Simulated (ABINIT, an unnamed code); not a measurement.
# GaP (F-43m): third-order response, part 3 of 3

Wanted: vibrational spectra of GaP (F-43m) from linear and non-linear response.

ABINIT 10.8.3; DFT LDA, scalar-relativistic, plane waves, HGH norm-conserving pseudopotentials.

So far, gap on the k-mesh (eV): step 4 (empty bands) 1.45.

## Step 8: Cross-check with the unnamed code

The same cell goes through another code, with its own cutoff. The potentials differ. Its k mesh is centred on Γ.

This step: DFT LDA, scalar-relativistic, plane waves, PseudoDojo norm-conserving pseudopotentials (unnamed code).

The input, input.yaml:

```yaml
crystal:
  lattice:
    - [0.0, 2.6601984634, 2.6601984634]
    - [2.6601984634, 0.0, 2.6601984634]
    - [2.6601984634, 2.6601984634, 0.0]
  atoms:
    - { symbol: Ga, position: [0.0, 0.0, 0.0] }
    - { symbol: P, position: [0.25, 0.25, 0.25] }
kpoints:
  mp_grid: { grid: [8, 8, 8] }
hamiltonian:
  xc: lda
  pseudopotentials: { kind: nc, accuracy: standard }
scf:
  occupations: { method: fixed }
output:
  eigenvalues: true
phonons:
  method: dfpt
  dielectric: true
  rigid_motions: translations
  raman: true
```

Launch:

```bash
$ dft run input.yaml --threads 2 --pin off --max-ram 4096MiB --backend cpu --events-out ev --progress --plain --runs-dir out
```

Log:

```text
Engine: dft, x86_64-unknown-linux-gnu
Pseudopotentials: kind: nc
Pseudopotential: Ga, nc, valence charge 13, recommended cutoff 1088.45545 eV (normal), Ga.nc.paw (PseudoDojo's, or run here from an input of PseudoDojo's; its table is named by hamiltonian.pseudopotentials.accuracy)
Pseudopotential: P, nc, valence charge 5, recommended cutoff 653.07327 eV (normal), P.nc.paw (PseudoDojo's, or run here from an input of PseudoDojo's; its table is named by hamiltonian.pseudopotentials.accuracy)
Functional definition: SPW92
  exchange = slater_x
  correlation = pw_c
Crystal: 2 atoms, lattice volume = 37.651 Å³
Basis set: ecut = 1088.45545 eV, 3119 PW (Γ), exchange–correlation on 90×90×90 points (8 copies of the dense FFT grid, shifted against one another)
Bands: 13, of which v1, the nominal top of the filled ones, is band 9 counted from 1 (8 counted from 0)
Symmetry: 24 space group operations
k-points: 95 of 512 (irreducible under 4 space group operations, time reversal used)
Non-local potential: Ga, projectors of the file, l = 0: 2, l = 1: 2, l = 2: 2
Non-local potential: P, projectors of the file, l = 0: 2, l = 1: 2, l = 2: 2
Initial density: superposition of atomic densities (chi_scale 0.1, normalization cell, long waves kept (reshape's long-wave potential 0.00 eV rms))
Initial wavefunctions: pseudopotential atomic-orbital guess
Functional: x = slater, c = lda
SCF iter   1: F=—  HF=-2268.250934 eV  |F-HF|=—  |Δ(HF+E_count)|=         —  Δρ=4.19e-2  dr2=6.83e-1  ethr=3.10e-3  ⟨swp⟩=5.1  Hψ=6538  notcnv=0  defer=167
preconditioner: auto → none  [insulator: Δε(μ)=1.830 eV  Ē_g=15.693 eV  n_scr=14 (ndim 8)  ℏωp=25.7 eV  f_vac=0.000  ε∞_Penn≈3.7]
SCF iter   2: F=—  HF=-2268.054167 eV  |F-HF|=—  |Δ(HF+E_count)|=   1.97e-1  Δρ=1.79e-2  dr2=8.18e-2  ethr=3.10e-3  ⟨swp⟩=2.5  Hψ=2298  notcnv=0  defer=183
SCF iter   3: F=—  HF=-2268.035699 eV  |F-HF|=—  |Δ(HF+E_count)|=   1.85e-2  Δρ=4.83e-3  dr2=6.72e-3  ethr=4.54e-4  ⟨swp⟩=2.9  Hψ=1776  notcnv=0  defer=176
SCF iter   4: F=—  HF=-2268.034054 eV  |F-HF|=—  |Δ(HF+E_count)|=   1.65e-3  Δρ=8.81e-4  dr2=9.92e-5  ethr=3.73e-5  ⟨swp⟩=2.5  Hψ=1865  notcnv=0  defer=180
SCF iter   5: F=—  HF=-2268.034051 eV  |F-HF|=—  |Δ(HF+E_count)|=   3.44e-6  Δρ=8.70e-5  dr2=7.90e-7  ethr=5.51e-7  ⟨swp⟩=2.6  Hψ=2153  notcnv=0  defer=180
SCF iter   6: F=—  HF=-2268.034105 eV  |F-HF|=—  |Δ(HF+E_count)|=   5.39e-5  Δρ=1.39e-5  dr2=1.62e-8  ethr=4.39e-9  ⟨swp⟩=2.0  Hψ=1757  notcnv=0  defer=49
SCF iter   7: F=—  HF=-2268.034105 eV  |F-HF|=—  |Δ(HF+E_count)|=   4.28e-9  Δρ=3.09e-6  dr2=1.47e-9  ethr=8.98e-11  ⟨swp⟩=2.1  Hψ=1786  notcnv=0  defer=49
SCF iter   8: F=-2268.034105 eV  HF=-2268.034105 eV  |F-HF|=1.77e-11  |Δ(HF+E_count)|=  6.87e-10  Δρ=3.59e-7  dr2=2.19e-11  ethr=1.00e-12  ⟨swp⟩=7.5  Hψ=9272  notcnv=0
SCF 1 converged in 8 iterations: F = -2268.034105 eV  dr2 = 2.19e-11
DFPT response loops at Γ: preconditioner auto → none (the input reference at scf.mixing.eps_inf says where Resta's filter doesn't serve); β = 0.50; Broyden in place of MSR1
── the response to a field inside a basis, on 8×8×8 k-points: an SCF that follows is theirs, and a resumed run solves both again ──
Bands: 10, of which v1, the nominal top of the filled ones, is band 9 counted from 1 (8 counted from 0)
k-points: 60
Initial density: handed on by an earlier stage of this run
Initial wavefunctions: pseudopotential atomic-orbital guess (no wavefunctions were taken with the density)
Eigensolver: Dense (60 Hₖ)
SCF iter   1: F=—  HF=-2268.033902 eV  |F-HF|=—  |Δ(HF+E_count)|=         —  Δρ=1.37e-4  dr2=5.24e-6  ethr=1.00e-1
preconditioner: auto → none  [insulator: Δε(μ)=1.471 eV  Ē_g=13.426 eV  n_scr=14 (ndim 8)  ℏωp=25.7 eV  f_vac=0.001  ε∞_Penn≈4.7]
SCF iter   2: F=—  HF=-2268.033900 eV  |F-HF|=—  |Δ(HF+E_count)|=   1.29e-6  Δρ=5.81e-5  dr2=3.32e-7  ethr=2.91e-8
SCF iter   3: F=—  HF=-2268.033900 eV  |F-HF|=—  |Δ(HF+E_count)|=   3.32e-8  Δρ=2.25e-5  dr2=4.42e-8  ethr=1.84e-9
SCF iter   4: F=—  HF=-2268.033900 eV  |F-HF|=—  |Δ(HF+E_count)|=   1.46e-8  Δρ=4.40e-6  dr2=1.33e-9  ethr=2.46e-10
SCF iter   5: F=-2268.033900 eV  HF=-2268.033900 eV  |F-HF|=7.28e-12  |Δ(HF+E_count)|=  4.65e-10  Δρ=4.85e-7  dr2=2.12e-11  ethr=7.39e-12
SCF 1 converged in 5 iterations: F = -2268.033900 eV  dr2 = 2.12e-11
DFPT response loops at Γ: mixed as the last ones told, above
DFPT response loops at Γ: mixed as the last ones told, above
WARN: field response: ε∞ stands inside a basis, on 8×8×8 points; the force constants stand on the 8×8×8 k-mesh, whose period is 11.09 times the interband length at k = (0.0000, 0.0000, 0.0000), direct gap 2.211 eV, under 14: take them and everything formed from them as unconverged, and compare with a denser kpoints.mp_grid
SCF converged after 8 iterations
Free energy (F): -2268.034105 eV
Harris-Foulkes:  -2268.034105 eV  (|F-HF|=1.77e-11)
Internal energy: -2268.034105 eV  (E = F + TS)
E sigma→0 (E₀):  -2268.034105 eV
Fermi energy:    8.346190 eV
--- Per-component energies (eV) ---
  E_band       = -40.848601
  E_kinetic    = 1771.542235
  E_local      = -1766.682402  (includes V_loc(G=0)·N_el)
  E_nonlocal   = -1004.268466
  E_hartree    = 693.110908
  E_xc         = -616.992489
  E_vxc        = -427.661981  (∫ρ·V_xc dr)
  E_ewald      = -1344.743891
  E_smearing   = -0.000000  (= −TS)
  E_closure    = 0.000000  (closes the sum)
  Σ components = -2268.034105   (vs F -2268.034105, Δ=0.00e0)
--- Band table (eV; the first three rows and the last of 95) ---
  k-point 0: bands = [... 5 lower, -4.7406, 8.3462, 8.3462, 8.3462, 10.5571, 12.1194, 12.1194, 12.1194]
  k-point 1: bands = [... 5 lower, -4.5179, 6.6517, 8.0842, 8.0842, 11.0107, 12.5055, 12.5055, 12.8764]
  k-point 2: bands = [... 5 lower, -3.8859, 4.2411, 7.6033, 7.6033, 10.5866, 13.0375, 13.0375, 14.9092]
  k-point 94: bands = [... 5 lower, -1.2696, 1.3789, 4.3758, 4.5129, 12.9648, 13.4244, 14.3444, 14.5301]
--- Phonons (Γ-DFPT): 2 representative perturbations + reference, on 95 of 512 k-points (Σ response iterations 6) ---
  k mesh reduced under 4 symmetry operations, with k and −k counted as one. Each operation leaves every solved perturbation unchanged. A smaller set is not considered because the run solves the response to a homogeneous field
  ASR residual: 5.859e-4 → 0.000e0 eV/Å²; symmetrization residual: 4.271e-6 eV/Å²
  ASR residual per site (eV/Å²): 5.86e-4 4.46e-5
  Γ frequencies (cm⁻¹): 0.00 0.00 0.00 382.31 382.31 382.31
  ε∞ (high-frequency dielectric tensor):
       10.431228     0.000000    -0.000000
        0.000000    10.431228     0.000000
       -0.000000     0.000000    10.431228
  ε⁰ (static dielectric tensor: ions relaxed, cell fixed):
       12.072606     0.000000    -0.000000
        0.000000    12.072606     0.000000
       -0.000000     0.000000    12.072606
  ε⁰ − ε∞ (ionic part):
        1.641378     0.000000     0.000000
        0.000000     1.641378    -0.000000
        0.000000    -0.000000     1.641378
  softest optical mode at Γ: 382.31 cm⁻¹; the repairs (sum rule, projections) moved no ω² at Γ by more than (1.58 cm⁻¹)²
  Born effective charges Z* (e; rows j = field, columns β = displacement):
    site 0:
         1.98413   -0.00000   -0.00000
         0.00000    1.98413    0.00000
         0.00000    0.00000    1.98413
    site 1:
        -1.98413    0.00000    0.00000
        -0.00000   -1.98413   -0.00000
        -0.00000   -0.00000   -1.98413
  Z* charge neutrality: 1.023e-3 e pre-enforcement
  solved inside a basis spanned on kpoints, on 8×8×8 k-points transformed towards the longest dipole: ε∞ is read to err by 3.4e-2, Z* by 1.5e-2 e (field_mesh: kpoints solves on kpoints); Z* is corrected for what the basis lacks
  Raman tensors (in the event stream and the table raman_tensors.tsv): an entry may err by 2.2e-2 Å², one of the second-order susceptibility by 2.0e-1 pm/V (basis, points and sum rule); their sum over the sites missed zero by 7.493e-6 Å² ahead of its enforcement
  optical modes at Γ without the LO–TO term, one row a degenerate level:
      ω (cm⁻¹)  modes    IR ((D/Å)²/amu)  static Raman (Å⁴/amu)  depolarisation
        382.31      3            12.7048               206.6405           0.750
  optical modes at Γ + LO–TO along q̂ = [1.0000, 0.0000, 0.0000]:
      ω (cm⁻¹)  modes    IR ((D/Å)²/amu)  static Raman (Å⁴/amu)  depolarisation
        382.31      2             8.4699               137.7603           0.750
        411.29      1             4.2349               156.7737           0.750
  optical modes at Γ + LO–TO along q̂ = [0.0000, 1.0000, 0.0000]:
      ω (cm⁻¹)  modes    IR ((D/Å)²/amu)  static Raman (Å⁴/amu)  depolarisation
        382.31      2             8.4699               137.7603           0.750
        411.29      1             4.2349               156.7737           0.750
  optical modes at Γ + LO–TO along q̂ = [0.0000, 0.0000, 1.0000]:
      ω (cm⁻¹)  modes    IR ((D/Å)²/amu)  static Raman (Å⁴/amu)  depolarisation
        382.31      2             8.4699               137.7603           0.750
        411.29      1             4.2349               156.7737           0.750
```

Elapsed: 99 s, on 2 threads of Intel Xeon 6975P-C (Granite Rapids), shared host; peak memory 0.93 GiB; 3.1 min of CPU time.

This step gave:

| Quantity | Value |
| --- | --- |
| gap on the k-mesh | 1.358 eV |
| sum-rule residual before enforcement | 5.86e-4 eV/Å² |
| miss of the charge sum rule | 0.001023 e |
| estimated error of the dielectric tensor | 0.03353 |
| estimated error of the Born charges | 0.01498 e |
| highest optical zone-centre mode (no LO-TO term) | 382.3 cm⁻¹ |
| lowest optical zone-centre mode | 382.3 cm⁻¹ |
| mean high-frequency dielectric constant | 10.43 |
| largest Born charge in size (third of the trace) | 1.984 e |
| mean static dielectric constant | 12.07 |
| highest mode moved by the LO-TO term | 411.3 cm⁻¹ |

Transverse modes. Lines of the infrared spectrum (strongest = 100):

```tsv
position (cm⁻¹)	label	IR intensity ((D/Å)²/amu), degenerate modes summed, relative
382	T2	100
```

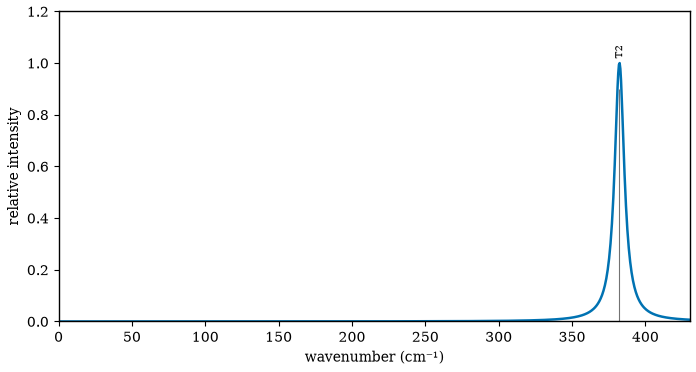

The infrared spectrum, broadened with Lorentzians of width 8 cm⁻¹; bars mark the lines.

Activity x (w_L - w)^4 (n + 1)/w, 532 nm, 300 K. Lines of the Raman spectrum (strongest = 100):

```tsv
position (cm⁻¹)	label	Stokes intensity, strongest 100
382	T2	100
```

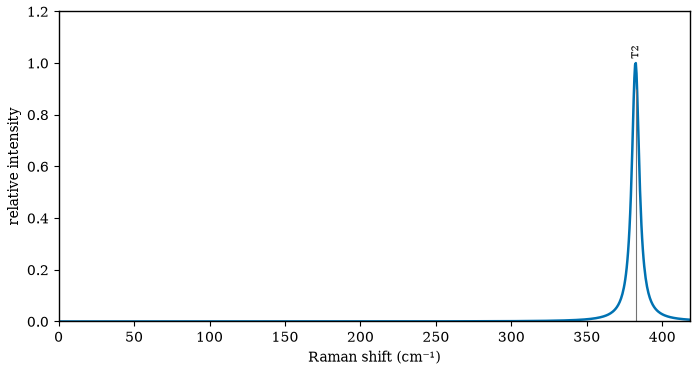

The Raman spectrum, broadened with Lorentzians of width 6 cm⁻¹; bars mark the lines.

The log warns that the force constants on this k mesh are to be taken as unconverged.

## Step 9: The two compared: ABINIT HGH and the unnamed code, PseudoDojo

Numbers from this step:

- root-mean-square difference: 12.9 cm⁻¹
- largest difference: 12.9 cm⁻¹

Optical modes, paired by symmetry label. Frequencies side by side, by row:

```tsv
q (reciprocal lattice)	mode	ABINIT HGH (cm⁻¹)	unnamed code, PseudoDojo (cm⁻¹)
0 0 0	4	369.4	382.3
0 0 0	5	369.4	382.3
0 0 0	6	369.4	382.3
```

The two runs side by side. Further quantities:

```tsv
quantity	ABINIT HGH	unnamed code, PseudoDojo
mean ε∞	9.943	10.43
largest Born charge in size (e; the first before, the second after the charge sum rule)	2.026	1.984
summed IR intensity ((D/Å)²/amu)	13.2	12.71
summed Raman activity (Å⁴/amu)	229.3	206.6
```

At the zone centre the largest difference (acoustic modes at Γ apart) is 3 % of the highest mode; the summed Raman activity differs by 11 %.

## Step 10: What came out

```
space group after relaxation                                           : F-43m
volume per atom                                                        : 18.8 Å³
highest optical zone-centre mode (no LO-TO term)                       : 369.4 cm⁻¹
highest mode moved by the LO-TO term                                   : 401.9 cm⁻¹
mean high-frequency dielectric constant                                : 9.94
largest Born charge in size (third of the trace)                       : 2.03 e
mean static dielectric constant                                        : 11.8
imaginary optical modes at the zone centre (no q mesh in this session) : none
largest difference from the unnamed code, PseudoDojo                             : 12.9 cm⁻¹
```

The largest Raman activity of GaP (F-43m) lies at 369 cm⁻¹ and the strongest infrared line at 369 cm⁻¹ (transverse modes). At the LDA level the optical modes of GaP (F-43m) at the zone centre (no LO-TO term) lie at 369 cm⁻¹. Along the directions run, the highest mode that the macroscopic field moves lies at 402 cm⁻¹. Lattice motion raises the mean dielectric constant from 9.943 to 11.77. The Raman intensities rest on static tensors of the transverse modes; green light lies near or above this gap, where resonance changes them. The Born charge of Ga is 2.019 e against a formal charge of +3: moving the atom carries less polarisation than a rigid ion would, as is usual in tetrahedral, largely covalent crystals. The Lyddane-Sachs-Teller relation holds: (ωLO/ωTO)² is 1.18 and ε₀/ε∞ is 1.18. ABINIT HGH and the unnamed code, PseudoDojo differ by 12.9 cm⁻¹ in the root mean square and by 12.9 cm⁻¹ at most, 3.5 % of the highest mode compared (acoustic modes at Γ left out); the two use different potentials, and the cell was not relaxed for the second set. The mean ε∞ is 9.943 against 10.43, and the potentials differ. These are harmonic frequencies at zero temperature: anharmonic shifts and linewidths and thermal expansion are left out. The HGH files keep few electrons and have no core correction, which is cheap but rough for Ga. The unnamed code's log warns that force constants on this k mesh are to be taken as unconverged.

Comparison with the measured values:

```
                                       quantity  measured  LDA norm-conserving, ABINIT
static dielectric constant (mean of the tensor)    11.147               11.77 (+5.6 %)
                 Raman mode, TO at Gamma (cm⁻¹)     367.3                 369 (+0.6 %)
              infrared mode, TO at Gamma (cm⁻¹)     366.3                 369 (+0.8 %)
```

Measured values from arxiv:2105.06662 (2021).

Verdict: The static dielectric constant is off by +5.6 %: good agreement. The Raman mode is off by +0.6 %: good agreement. The infrared mode is off by +0.8 %: good agreement. The grades are ours: good and fair within 10 and 25 % for the static dielectric constant, 3 and 7 % for the Raman mode and 3 and 7 % for the infrared mode. Zero-point motion and thermal expansion (measured at up to 300 K) are not in the computed static dielectric constant, Raman mode and infrared mode. Limits of convergence are named above.

[Host names and launcher messages were left out of these logs when they were recorded.]

[Logs are printed without paths, hosts, clocks, repeated set-up lines and the standing remarks that a program may print on its own settings, such as how far it seeks lower states.]

[Hosts, paths, dates, database ids (printed as entryN), source tags and the programs' standing remarks are cut or masked in the printed files.]
